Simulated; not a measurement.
# H5InNOSi radical: single points with varied inputs, part 2 of 2

Gaussian basis; the settings change from run to run. The steps go on from the part before.

### 7 HF/x2c-TZVPPall

Set apart from the defaults: charge +1, multiplicity 1, atoms shaken by 0.03 Å.

File in.yaml:

```yaml
crystal:
  periodic: [false, false, false]
  atoms:
    - {symbol: N, position_ang: [-0.475019, 2.745036, -0.676135]}
    - {symbol: In, position_ang: [0.890283, 1.221995, -0.118684]}
    - {symbol: O, position_ang: [-0.126348, -0.455325, 0.149000]}
    - {symbol: Si, position_ang: [0.115907, -1.936324, 0.637590]}
    - {symbol: H, position_ang: [0.010968, 3.567965, -1.134667]}
    - {symbol: H, position_ang: [-1.110054, 2.336378, -1.458819]}
    - {symbol: H, position_ang: [-0.672251, -2.922053, -0.133335]}
    - {symbol: H, position_ang: [1.552425, -2.388183, 0.581967]}
    - {symbol: H, position_ang: [-0.314832, -2.154990, 2.102462]}
basis:
  gaussian: {orbitals: x2c-TZVPPall}
total_charge: 1
hamiltonian: {xc: {name: HF}}
output: {forces: true}
```

Command:

```bash
$ dft run in.yaml --threads 4 --pin off --events-out ev --progress --plain --max-ram 10444MiB
```

Standard output:

```text
Functional definition: HF
  name "HF"
  cite "Fock, Z. Phys. 61, 126 (1930) doi:10.1007/BF01340294"
  parent pbe
  exchange = exact_x
  correlation = 0
1790 factors; their error is unknown
mean field evaluation 1: about -171419.3970 eV, gradient 7.6e1 eV
mean field evaluation 2: about -171420.5211 eV, gradient 7.3e1 eV
mean field evaluation 4: about -171430.3330 eV, gradient 2.7e0 eV
mean field evaluation 8: about -171430.3558 eV, gradient 1.2e-1 eV
mean field evaluation 16: about -171432.0230 eV, gradient 7.3e-5 eV
mean field -171432.02295728 eV, -6300.0106428812 hartree, gradient 1.9e-5 eV, S^2 0.000000; 0 other end points of the search recorded, 0 dependent functions left out
the calculation of the forces begins
reference -171432.02295728 eV, -6300.0106428812 hartree; 41, 41 occupied and 193, 193 virtual orbitals, 1790 factors
Total energy: -171432.02295728 eV, -6300.0106428812 hartree
Relativity: scalar
Atom 0 at    -0.475019     2.745036    -0.676135 Å, force     0.882405     0.327977    -2.717775 eV/Å
Atom 1 at     0.890283     1.221995    -0.118684 Å, force    -3.211840    -0.400168    -0.546555 eV/Å
Atom 2 at    -0.126348    -0.455325     0.149000 Å, force     1.530211     3.142237    -0.678921 eV/Å
Atom 3 at     0.115907    -1.936324     0.637590 Å, force    -0.073404    -3.785571     2.174815 eV/Å
Atom 4 at     0.010968     3.567965    -1.134667 Å, force    -1.101637    -1.611471     1.079810 eV/Å
Atom 5 at    -1.110054     2.336378    -1.458819 Å, force     1.879459     0.804352     2.097174 eV/Å
Atom 6 at    -0.672251    -2.922053    -0.133335 Å, force     0.075800     0.399628    -0.194848 eV/Å
Atom 7 at     1.552425    -2.388183     0.581967 Å, force    -0.334989     0.588871    -0.174619 eV/Å
Atom 8 at    -0.314832    -2.154990     2.102462 Å, force     0.353995     0.534146    -1.039080 eV/Å
Dipole moment:     0.857027     1.109616    -0.435617 e Å
```

Wall time 4.7 s (4 threads of Arm Neoverse V1, shared host); peak memory 0.79 GiB.

Largest force 4.366 eV/Å.

### 8 B97/def2-TZVP

Set apart from the defaults: charge +1, multiplicity 1, unrestricted orbitals, atoms shaken by 0.08 Å, the search for lower states set to light.

File in.yaml:

```yaml
crystal:
  periodic: [false, false, false]
  atoms:
    - {symbol: N, position_ang: [-0.311498, 2.795476, -0.800152]}
    - {symbol: In, position_ang: [0.946673, 1.203939, -0.206739]}
    - {symbol: O, position_ang: [-0.087955, -0.494027, 0.131768]}
    - {symbol: Si, position_ang: [0.323343, -1.758930, 0.774181]}
    - {symbol: H, position_ang: [0.132378, 3.530405, -1.085228]}
    - {symbol: H, position_ang: [-0.991169, 2.322034, -1.429075]}
    - {symbol: H, position_ang: [-0.527504, -2.864430, -0.165905]}
    - {symbol: H, position_ang: [1.699317, -2.435610, 0.452126]}
    - {symbol: H, position_ang: [-0.302380, -2.226011, 2.144723]}
basis:
  gaussian: {orbitals: def2-TZVP}
total_charge: 1
magnetization: {spin_polarized: true, initial_magnetization: 0}
hamiltonian: {xc: {name: B97}}
scf: {lower_state_search: light}
output: {forces: true}
```

The command is unchanged.

Standard output:

```text
Functional definition: B97
  name "B97"
  cite "Becke, J. Chem. Phys. 107, 8554 (1997) doi:10.1063/1.475007"
  parameter cx = 0.1943
  parameter cx0 = 0.8094
  parameter cx1 = 0.5073
  parameter cx2 = 0.7481
  parameter css0 = 0.1737
  parameter css1 = 2.3487
  parameter css2 = -2.4868
  parameter cos0 = 0.9454
  parameter cos1 = 0.7471
  parameter cos2 = -4.5961
  exchange = spin_sum(e_x_unif_s*poly(b97_u_x, cx0, cx1, cx2)) + cx*exact_x
  correlation = spin_sum(e_c_pw_same_spin*poly(b97_u_same, css0, css1, css2))
      + integral(e_c_pw_opposite_spin*poly(b97_u_opposite, cos0, cos1, cos2))
1252 factors; their error is unknown
mean field evaluation 1: about -16629.4099 eV, gradient 9.0e1 eV
mean field evaluation 2: about -16432.6186 eV, gradient 1.9e2 eV
mean field evaluation 4: about -16641.1712 eV, gradient 5.0e1 eV
mean field evaluation 8: about -16660.9740 eV, gradient 2.2e0 eV
mean field evaluation 16: about -16661.0805 eV, gradient 2.2e-3 eV
mean field evaluation 32: about -16661.1446 eV, gradient 1.9e-5 eV
mean field -16661.14464713 eV, -612.2857724524 hartree, gradient 4.3e-5 eV, S^2 0.370494; 7 other end points of the search recorded, 0 dependent functions left out
the calculation of the forces begins
reference -16661.14468039 eV, -612.2857736749 hartree; 27, 27 occupied and 152, 152 virtual orbitals, 1252 factors
Total energy: -16661.14468039 eV, -612.2857736749 hartree
Atom 0 at    -0.311498     2.795476    -0.800152 Å, force    -3.211384    -7.071536     2.925568 eV/Å
Atom 1 at     0.946673     1.203939    -0.206739 Å, force    -0.922663     1.111357    -0.405153 eV/Å
Atom 2 at    -0.087955    -0.494027     0.131768 Å, force    -0.933806     6.601519    -2.765175 eV/Å
Atom 3 at     0.323343    -1.758930     0.774181 Å, force     0.725787   -10.216612     2.986884 eV/Å
Atom 4 at     0.132378     3.530405    -1.085228 Å, force     3.062923     5.686296    -2.837602 eV/Å
Atom 5 at    -0.991169     2.322034    -1.429075 Å, force     0.706389     1.014001    -0.003726 eV/Å
Atom 6 at    -0.527504    -2.864430    -0.165905 Å, force     0.474880     0.909529     0.613574 eV/Å
Atom 7 at     1.699317    -2.435610     0.452126 Å, force    -0.762844     1.042895     0.456604 eV/Å
Atom 8 at    -0.302380    -2.226011     2.144723 Å, force     0.860719     0.922550    -0.970973 eV/Å
Dipole moment:     0.373881     0.333935    -0.175099 e Å
```

Run time: 26 s. Hardware: 4 threads of Arm Neoverse V1, shared host; peak memory 0.73 GiB.

Largest force 10.669 eV/Å, ⟨S²⟩ 0.370. The spin excess of 0.37 shows a contaminated determinant.

### 9 RPA/def2-SVP

This run has a point charge of 1.00 e beside it.

File in.yaml:

```yaml
crystal:
  periodic: [false, false, false]
  atoms:
    - {symbol: N, position_ang: [-0.463985, 2.738084, -0.720737]}
    - {symbol: In, position_ang: [0.861593, 1.262789, -0.112150]}
    - {symbol: O, position_ang: [-0.122252, -0.464216, 0.161833]}
    - {symbol: Si, position_ang: [0.140732, -1.980264, 0.681001]}
    - {symbol: H, position_ang: [0.004520, 3.538218, -1.132894]}
    - {symbol: H, position_ang: [-1.093312, 2.361979, -1.426047]}
    - {symbol: H, position_ang: [-0.637453, -2.945498, -0.145092]}
    - {symbol: H, position_ang: [1.583314, -2.361776, 0.590257]}
    - {symbol: H, position_ang: [-0.273158, -2.149315, 2.103829]}
basis:
  gaussian: {orbitals: def2-SVP, point_charges: [{charge: 1.00, position_ang: [5.485, -0.601, -0.781]}]}
magnetization: {spin_polarized: true, initial_magnetization: 1}
hamiltonian: {xc: {name: PBE}}
correlation: {method: rpa}
```

Launched as before.

Standard output:

```text
Functional definition: PBE
  name "PBE"
  cite "Perdew, Burke & Ernzerhof, Phys. Rev. Lett. 77, 3865 (1996) doi:10.1103/PhysRevLett.77.3865"
  parent pbe
  parameter kappa = 0.804
  parameter beta = 0.06672455060314922
  exchange = pbe_x(kappa = kappa, mu = beta*pi^2/3)
  correlation = pbe_c(beta = beta)
1032 factors; integrals over basis functions are off by at most 1.2e-3 eV
mean field evaluation 1: about -16640.3539 eV, gradient 6.3e1 eV
mean field evaluation 2: about -16640.3521 eV, gradient 6.3e1 eV
mean field evaluation 4: about -16654.8684 eV, gradient 1.9e1 eV
mean field evaluation 8: about -16657.0935 eV, gradient 9.0e-1 eV
mean field evaluation 16: about -16657.0976 eV, gradient 4.8e-4 eV
mean field evaluation 32: about -16621.4334 eV, gradient 2.7e1 eV
mean field -16657.09760389 eV, -612.1370463568 hartree, gradient 4.9e-6 eV, S^2 0.753816; 2 other end points of the search recorded, 0 dependent functions left out
11 core orbitals not correlated: weight in the atoms' cores, before any rotation towards them, 1.000 or more for the frozen orbitals, at most 0.000 for the correlated occupied ones
reference -16602.73208446 eV, -610.1391503678 hartree; 17, 16 occupied and 69, 70 virtual orbitals, 1032 factors
Total energy: -16627.32707090 eV, -611.0429994486 hartree
```

It took 3.2 s on 4 threads of Arm Neoverse V1, shared host; peak memory 0.43 GiB.

⟨S²⟩ 0.754.

### 10 SPW92/ANO-RCC-VTZP

Set apart from the defaults: restricted open-shell orbitals.

in.yaml, as its differences from that of step 9:

```diff
@@ -13,5 +13,4 @@
 basis:
-  gaussian: {orbitals: def2-SVP, point_charges: [{charge: 1.00, position_ang: [5.485, -0.601, -0.781]}]}
-magnetization: {spin_polarized: true, initial_magnetization: 1}
-hamiltonian: {xc: {name: PBE}}
-correlation: {method: rpa}
+  gaussian: {orbitals: ANO-RCC-VTZP}
+magnetization: {spin_polarized: false, initial_magnetization: 1}
+hamiltonian: {xc: {name: SPW92}}
```

The command is unchanged.

Standard output:

```text
Functional definition: SPW92
  name "SPW92"
  cite "Dirac, Proc. Camb. Phil. Soc. 26, 376 (1930) doi:10.1017/S0305004100016108"
  cite "Slater, Phys. Rev. 81, 385 (1951) doi:10.1103/PhysRev.81.385"
  cite "Perdew & Wang, Phys. Rev. B 45, 13244 (1992) doi:10.1103/PhysRevB.45.13244"
  exchange = slater_x
  correlation = pw_c
1699 factors; their error is unknown
mean field evaluation 1: about -171305.4010 eV, gradient 1.0e2 eV
mean field evaluation 2: about -171104.2366 eV, gradient 2.6e2 eV
mean field evaluation 4: about -171318.2777 eV, gradient 6.4e1 eV
mean field evaluation 8: about -171327.0161 eV, gradient 7.9e-1 eV
mean field evaluation 16: about -171326.9766 eV, gradient 1.2e-3 eV
mean field evaluation 32: about -171299.6640 eV, gradient 5.2e1 eV
mean field -171326.97657562 eV, -6296.1502595585 hartree, gradient 8.9e-5 eV, S^2 0.750000; 1 other end points of the search recorded, 0 dependent functions left out
reference -171326.97666014 eV, -6296.1502626644 hartree; 42, 41 occupied and 190, 191 virtual orbitals, 1699 factors
Total energy: -171326.97666014 eV, -6296.1502626644 hartree
Relativity: scalar
```

Run time: 7 s. Hardware: 4 threads of Arm Neoverse V1, shared host; peak memory 0.73 GiB.

### 11 The runs in one table

```tsv
level	charge	multiplicity	geometry	functions	energy (eV)	time
PBE/def2-TZVPD	-1	1	relaxed	221	-16666.949	15 s
RPBE/def2-TZVP	0	2	relaxed	179	-16673.780	3.5 s
BHLYP/x2c-TZVPPall	0	2	shaken	234	-171546.761	24 s
r2SCAN/def2-TZVPP	-1	1	relaxed	224	-16674.237	4.3 s
SPW92/def2-SVPD	1	1	relaxed	139	-16589.363	1.4 s
HF/x2c-TZVPPall	1	1	shaken	234	-171432.023	4.7 s
B97/def2-TZVP	1	1	shaken	179	-16661.145	26 s
RPA/def2-SVP	0	2	relaxed, point charge	97	-16627.327	3.2 s
SPW92/ANO-RCC-VTZP	0	2	relaxed	232	-171326.977	7 s
```

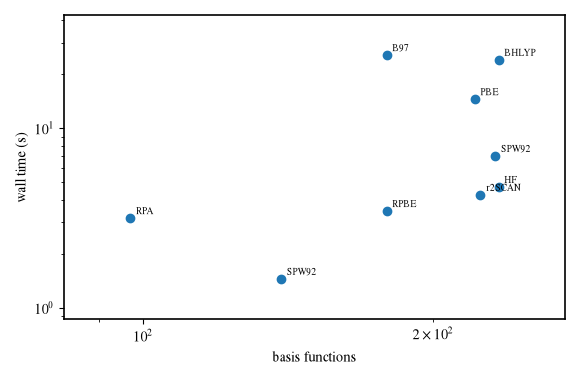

Wall time against the number of basis functions (shared host).

### 12 What came out

What follows sums up all 2 parts.

```
                                         quantity                   value
                                             runs                       9
                                         quickest  SPW92/def2-SVPD, 1.4 s
                                          slowest     B97/def2-TZVP, 26 s
spread of total energies, same state and geometry             154653.2 eV
```

**Reading.** B97/def2-TZVP took 18 times as long as SPW92/def2-SVPD. The jobs differ in tasks and options as well as level. The totals spread over 154653 eV; they can't be compared across methods or bases. Some of these runs are scalar-relativistic and others not, which shifts the totals of all-electron atoms past neon by eV; core potentials, where a basis has them, take the core out of the total altogether. At the PBE0-D4/def2-TZVP geometry and in the same state, runs without warnings or point charges leave forces up to 0.83 eV/Å (RPBE/def2-TZVP), against 4.3 eV/Å where the atoms were moved.
